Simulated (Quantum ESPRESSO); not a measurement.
# Angle-resolved view of the (100) face of fcc Al (6-atom slab)

How far below the vacuum do the levels of the (100) face of fcc Al (6-atom slab) lie, and where along the normal do they sit?

What experiments report for this system:
- Work function, clean Al(100): 4.41 eV (quoted literature experimental value). Quoted in “Microstructure, Corrosion and Mechanical Properties of TiC Particles/Al-5Mg Composite Fillers for Tungsten Arc Welding of 5083 Aluminum Alloy”, 2019, pmc:6766326.
- Band energy, surface-state band bottom at Gamma-bar, energy below Fermi level: 2.76 eV (angle-resolved UPS (He I); sputtered and annealed clean single-crystal surface; Band bottom from a parabolic fit to the photoemission dispersion; Table II credits the experimental values to ref. 10). Quoted in “Theoretical analysis of the electronic structure of the stable and metastable c(2x2) phases of Na on Al(001): Comparison with angle-resolved ultra-violet photoemission spectra”, 1998, arxiv:cond-mat/9808012.

Main program and level: Quantum ESPRESSO 7.5; DFT, PBEsol, plane waves, ultrasoft GBRV pseudopotentials, scalar-relativistic.

### 1. The structure

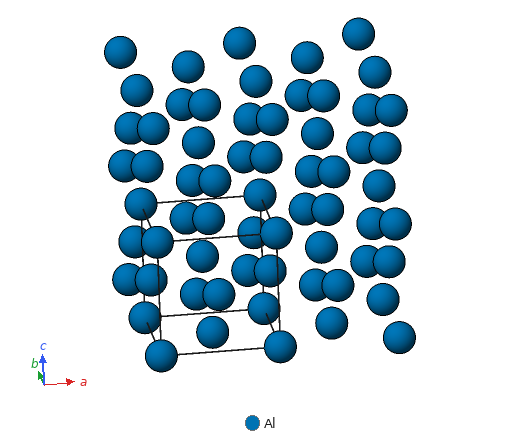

The cell as given, slightly off an axis (aluminium blue). 2×2×2 cells are drawn. This picture shows the conventional cell, with its axes. Some periodic images of atoms are drawn too.

Structure file:

```cif
data_structure
_symmetry_space_group_name_H-M 'P 1'
_symmetry_Int_Tables_number 1
_cell_length_a 2.8635
_cell_length_b 2.8635
_cell_length_c 2.8635
_cell_angle_alpha 60.000
_cell_angle_beta 60.000
_cell_angle_gamma 60.000
_cell_volume 16.60
loop_
_atom_site_label
_atom_site_type_symbol
_atom_site_fract_x
_atom_site_fract_y
_atom_site_fract_z
_atom_site_occupancy
Al1 Al 0.00000 0.00000 0.00000 1
```

### 2. Projected DOS and spectra

projwfc.x splits the states by atom and shell, which the spectra need, since each shell has its own cross section.

projwfc.in

```
&projwfc
  prefix = 'pes'
  outdir = './tmp'
  filpdos = 'pes'
  ngauss = 0
  degauss = 0.00735
  DeltaE = 0.05
  Emin = -22.17
  Emax = 19.83
/
```

Command:

```bash
OMP_NUM_THREADS=1 mpirun -n 8 projwfc.x -nk 8 -in projwfc.in > projwfc.out
```

Log:

```text
Program PROJWFC v.7.5 starts

     This program is part of the open-source Quantum ESPRESSO suite
     for quantum simulation of materials; please cite
         "P. Giannozzi et al., J. Phys.:Condens. Matter 21 395502 (2009);
         "P. Giannozzi et al., J. Phys.:Condens. Matter 29 465901 (2017);
         "P. Giannozzi et al., J. Chem. Phys. 152 154105 (2020);
          URL
     in publications or presentations arising from this work. More details at

     Parallel version (MPI & OpenMP), running on       8 processor cores
     Number of MPI processes:                 8
     Threads/MPI process:                     1

     MPI processes distributed on     1 nodes
     K-points division:     npool     =       8
     200097 MiB available memory on the printing compute node when the environment starts

     ./tmp/pes.save/

     IMPORTANT: XC functional enforced from input :
     Exchange-correlation= PBESOL
                           (   1   4  10   8   0   0   0)
     Any further DFT definition will be discarded
     Please, verify this is what you really want

     G-vector sticks info
     --------------------
     sticks:   dense  smooth     PW     G-vecs:    dense   smooth      PW
     Sum         409     313    109                 5329     3839     749

     Using Slab Decomposition

     Gaussian broadening (read from input): ngauss,degauss=   0    0.007350

     Calling projwave ....
     Subspace diagonalization in iterative solution of the eigenvalue problem:
     a serial algorithm will be used

  Problem Sizes
  natomwfc =            4
  nbnd     =           14
  nkstot   =          256
  npwx     =          531
  nkb      =            9

     Atomic states used for projection
     (read from pseudopotential files):

     state #   1: atom   1 (Al ), wfc  1 (l=0 m= 1)
     state #   2: atom   1 (Al ), wfc  2 (l=1 m= 1)
     state #   3: atom   1 (Al ), wfc  2 (l=1 m= 2)
     state #   4: atom   1 (Al ), wfc  2 (l=1 m= 3)

 k =   0.0000000000  0.0000000000  0.0000000000
==== e(   1) =    -3.33738 eV ====
     psi = 0.994*[#   1]
    |psi|^2 = 0.994
==== e(   2) =    20.35392 eV ====

    |psi|^2 = 0.000
==== e(   3) =    20.35392 eV ====

    |psi|^2 = 0.000
==== e(   4) =    20.35392 eV ====

    |psi|^2 = 0.000
==== e(   5) =    21.57663 eV ====
     psi = 0.312*[#   2]+0.312*[#   3]+0.312*[#   4]
    |psi|^2 = 0.935
==== e(   6) =    21.57663 eV ====
     psi = 0.312*[#   2]+0.312*[#   3]+0.312*[#   4]
    |psi|^2 = 0.935
==== e(   7) =    21.57663 eV ====
     psi = 0.312*[#   2]+0.312*[#   3]+0.312*[#   4]
    |psi|^2 = 0.935
==== e(   8) =    24.22923 eV ====

    |psi|^2 = 0.000
==== e(   9) =    27.04439 eV ====

    |psi|^2 = 0.000
==== e(  10) =    27.04439 eV ====

    |psi|^2 = 0.000
==== e(  11) =    29.59227 eV ====

    |psi|^2 = 0.000
==== e(  12) =    32.13886 eV ====
     psi = 0.018*[#   2]+0.018*[#   3]+0.018*[#   4]
    |psi|^2 = 0.053
==== e(  13) =    32.13886 eV ====
     psi = 0.018*[#   2]+0.018*[#   3]+0.018*[#   4]
    |psi|^2 = 0.053
==== e(  14) =    32.13886 eV ====
     psi = 0.018*[#   2]+0.018*[#   3]+0.018*[#   4]
    |psi|^2 = 0.053

 k =   0.0353553391  0.0353553391 -0.0353553391
==== e(   1) =    -3.26968 eV ====
     psi = 0.918*[#   1]+0.025*[#   2]+0.025*[#   3]+0.025*[#   4]
    |psi|^2 = 0.994
==== e(   2) =    19.01380 eV ====
     psi = 0.115*[#   2]+0.115*[#   3]+0.115*[#   4]+0.031*[#   1]
    |psi|^2 = 0.378
[...]
psi = 0.079*[#   2]+0.079*[#   3]+0.079*[#   4]
[...]
psi = 0.079*[#   2]+0.079*[#   3]+0.079*[#   4]
[...]
psi = 0.233*[#   2]+0.233*[#   3]+0.233*[#   4]
[...]
psi = 0.233*[#   2]+0.233*[#   3]+0.233*[#   4]
[...]
psi = 0.160*[#   2]+0.160*[#   3]+0.160*[#   4]+0.044*[#   1]
[...]
psi = 0.004*[#   2]+0.004*[#   3]+0.004*[#   4]+0.001*[#   1]
[...]
psi = 0.002*[#   2]+0.002*[#   3]+0.002*[#   4]
[...]
psi = 0.002*[#   2]+0.002*[#   3]+0.002*[#   4]
[...]
psi = 0.005*[#   2]+0.005*[#   3]+0.005*[#   4]
[...]
psi = 0.008*[#   2]+0.008*[#   3]+0.008*[#   4]+0.003*[#   1]
[...]
psi = 0.015*[#   2]+0.015*[#   3]+0.015*[#   4]
[...]
psi = 0.015*[#   2]+0.015*[#   3]+0.015*[#   4]
[...]
k =   0.0707106781  0.0707106781 -0.0707106781
[...]
psi = 0.757*[#   1]+0.079*[#   2]+0.079*[#   3]+0.079*[#   4]
[...]
psi = 0.139*[#   1]+0.138*[#   2]+0.138*[#   3]+0.138*[#   4]
[...]
psi = 0.147*[#   2]+0.147*[#   3]+0.147*[#   4]
[...]
psi = 0.080*[#   1]+0.075*[#   2]+0.075*[#   3]+0.075*[#   4]
[...]
psi = 0.007*[#   1]+0.006*[#   2]+0.006*[#   3]+0.006*[#   4]
[...]
psi = 0.007*[#   1]+0.007*[#   2]+0.007*[#   3]+0.007*[#   4]
[...]
psi = 0.001*[#   1]
[...]
k =   0.1060660172  0.1060660172 -0.1060660172
[...]
psi = 0.605*[#   1]+0.130*[#   2]+0.130*[#   3]+0.130*[#   4]
[...]
psi = 0.274*[#   1]+0.134*[#   2]+0.134*[#   3]+0.134*[#   4]
[...]
psi = 0.082*[#   1]+0.036*[#   2]+0.036*[#   3]+0.036*[#   4]
[...]
psi = 0.014*[#   1]+0.005*[#   2]+0.005*[#   3]+0.005*[#   4]
[...]
psi = 0.004*[#   1]+0.002*[#   2]+0.002*[#   3]+0.002*[#   4]
[...]
k =   0.1414213562  0.1414213562 -0.1414213562
[...]
psi = 0.495*[#   1]+0.166*[#   2]+0.166*[#   3]+0.166*[#   4]
[...]
psi = 0.003*[#   1]
[...]
k =   0.1767766953  0.1767766953 -0.1767766953
[...]
k =   0.2121320344  0.2121320344 -0.2121320344
[...]
psi = 0.012*[#   1]
[...]
psi = 0.002*[#   1]
[...]
k =   0.2474873734  0.2474873734 -0.2474873734
[...]
psi = 0.011*[#   1]
[...]
k =   0.2828427125  0.2828427125 -0.2828427125
[...]
psi = 0.018*[#   1]
[...]
psi = 0.010*[#   1]
[...]
k =   0.3181980515  0.3181980515 -0.3181980515
[...]
psi = 0.014*[#   1]
[...]
psi = 0.009*[#   1]
[...]
k =  -0.3535533906 -0.3535533906  0.3535533906
[...]
psi = 0.978*[#   1]
[...]
psi = 0.021*[#   1]
[...]
k =   0.0707106781  0.0000000000 -0.0000000000
[...]
k =   0.1060660172  0.0353553391 -0.0353553391
[...]
k =   0.1414213562  0.0707106781 -0.0707106781
[...]
k =   0.1767766953  0.1060660172 -0.1060660172
[...]
k =   0.2121320344  0.1414213562 -0.1414213562
[...]
psi = 0.001*[#   1]
[...]
psi = 0.002*[#   1]
[...]
psi = 0.002*[#   1]
[...]
psi = 0.006*[#   1]
[...]
psi = 0.001*[#   1]
[...]
psi = 0.002*[#   1]
[...]
psi = 0.001*[#   1]
[...]
psi = 0.002*[#   1]
[...]
==== e(  12) =    36.6
[... cut ...]
*[#   2]+0.004*[#   3]+0.004*[#   4]
[...]
psi = 0.002*[#   1]
[...]
psi = 0.002*[#   1]
[...]
k =   0.3889087297  0.1767766953 -0.0353553391
[...]
psi = 0.003*[#   1]
[...]
k =   0.4242640687  0.2121320344 -0.0707106781
[...]
k =  -0.2474873734 -0.4596194078  0.6010407640
[...]
k =  -0.2121320344 -0.4242640687  0.5656854249
[...]
k =  -0.1767766953 -0.3889087297  0.5303300859
[...]
psi = 0.002*[#   2]+0.002*[#   3]+0.002*[#   4]
[...]
k =  -0.1414213562 -0.3535533906  0.4949747468
[...]
psi = 0.003*[#   2]+0.003*[#   3]+0.003*[#   4]
[...]
psi = 0.001*[#   1]
[...]
psi = 0.003*[#   2]+0.003*[#   3]+0.003*[#   4]
[...]
k =  -0.1060660172 -0.3181980515  0.4596194078
[...]
psi = 0.218*[#   2]+0.218*[#   3]+0.218*[#   4]+0.155*[#   1]
[...]
psi = 0.060*[#   2]+0.060*[#   3]+0.060*[#   4]+0.004*[#   1]
[...]
psi = 0.014*[#   2]+0.014*[#   3]+0.014*[#   4]+0.010*[#   1]
[...]
psi = 0.017*[#   2]+0.017*[#   3]+0.017*[#   4]+0.003*[#   1]
[...]
psi = 0.004*[#   2]+0.004*[#   3]+0.004*[#   4]
[...]
psi = 0.001*[#   2]+0.001*[#   3]+0.001*[#   4]
[...]
psi = 0.003*[#   2]+0.003*[#   3]+0.003*[#   4]
[...]
psi = 0.001*[#   2]+0.001*[#   3]+0.001*[#   4]
[...]
|psi|^2 = 0.001
==== e(  13) =    42.63436 eV ====

    |psi|^2 = 0.001
==== e(  14) =    44.56008 eV ====

    |psi|^2 = 0.001

 k =  -0.0707106781 -0.2828427125  0.4242640687
==== e(   1) =     1.37742 eV ====
     psi = 0.305*[#   1]+0.230*[#   2]+0.230*[#   3]+0.230*[#   4]
    |psi|^2 = 0.995
==== e(   2) =     8.17147 eV ====
     psi = 0.241*[#   2]+0.241*[#   3]+0.241*[#   4]+0.238*[#   1]
    |psi|^2 = 0.961
==== e(   3) =    11.81407 eV ====
     psi = 0.270*[#   1]+0.206*[#   2]+0.206*[#   3]+0.206*[#   4]
    |psi|^2 = 0.889
==== e(   4) =    15.00370 eV ====
     psi = 0.203*[#   2]+0.203*[#   3]+0.203*[#   4]+0.153*[#   1]
    |psi|^2 = 0.762
==== e(   5) =    21.27172 eV ====
     psi = 0.069*[#   2]+0.069*[#   3]+0.069*[#   4]
    |psi|^2 = 0.206
==== e(   6) =    21.75363 eV ====
     psi = 0.013*[#   1]+0.006*[#   2]+0.006*[#
```

Elapsed: 0.87 s, on 8 MPI ranks of Arm Neoverse V2, shared host.

Numbers from this step:

```yaml
zero_of_energy: Fermi level
share_of_occupied_states_in_no_projected_shell: 0.0149 of the occupied states in the window
dos_at_the_fermi_level: 0.454 states/eV/cell
```

The spectra weight each projected shell by its atomic cross section (Dirac–Hartree–Slater) and angular factor, for linear light with the analyser at 0° from the polarisation. Broadening, on top of any smearing of the DOS itself: a Gaussian of 0.6 eV and a Lorentzian of 0.1 eV plus 0.03 times the binding energy (full widths), Fermi edge at 20 K. Curves are cut 10 eV under the photon energy, above any shell that the free atom's threshold puts out of reach, or at the lower edge of the window: 11.2 eV at 21.2 eV, 11.5 eV at 100 eV, 11.5 eV at 250 eV, 11.5 eV at 1486.7 eV and 11.5 eV at 8047.8 eV. Dipole terms alone, which is rough above 3 keV; no background, satellites or final-state effects.

Share of each shell in the spectrum's area (%), by photon energy:

```tsv
shell	21.2 eV	100 eV	250 eV	1486.7 eV	8047.8 eV
Al 3s	80.4	42.0	52.2	86.4	97.9
Al 3p	19.6	58.0	47.8	13.6	2.1
```

At the Fermi level the DOS is 0.45 states/eV a cell, and on the broadened curves Al 3p holds 59 % of the total there.

[end of part 1 of 7]

[Logs are printed without paths, hosts, clocks, repeated set-up lines and the standing remarks that a program may print on its own settings, such as how far it seeks lower states.]

[Hosts, paths, dates, database ids (printed as entryN), source tags and the programs' standing remarks are cut or masked in the printed files.]

[Maps of the electrostatic potential energy from the unnamed code leave out the sawtooth potential of an applied field or a dipole correction, so their vacuum need not be flat; work functions include it.]
